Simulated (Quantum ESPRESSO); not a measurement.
# GaN: electron bands

GaN (space group F4̄3m, No. 216); a = 4.507 Å. The bands below were taken from a PBE calculation by Quantum ESPRESSO (a plane-wave cutoff of 1415 eV). Dots are the computed points. Zero is the top of the valence band.

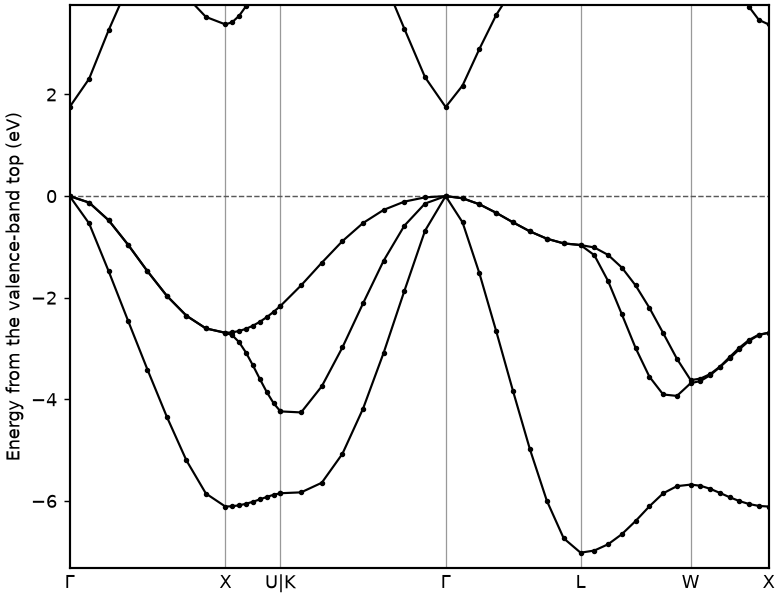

## Questions

1. Where on the path does the valence band peak?
2. Where is the bottom of the conduction band?
3. Is the gap on this path direct, and how large is it?

## Answers

1. At Γ.
2. At Γ.
3. Direct, 1.75 eV.

PBE as a rule gives too small a gap, so the measured one is probably larger.

Measured cost of this study's runs, whether or not they are used above (Quantum ESPRESSO's pw.x, PBE, GaN, 2 atoms, cutoff 104 Ry), all on 8 MPI ranks of Intel Xeon Platinum 8375C at 2.90GHz (Ice Lake), shared host:

| run | k-mesh | wall time |
| --- | --- | --- |
| SCF | 8×8×8 | 7.9 s |
| bands at fixed density | – | 3.6 s |

Each time is that of one step. Some steps read the files of earlier runs, which need not all be listed here.

[This study's Quantum ESPRESSO runs used version 7.5.]
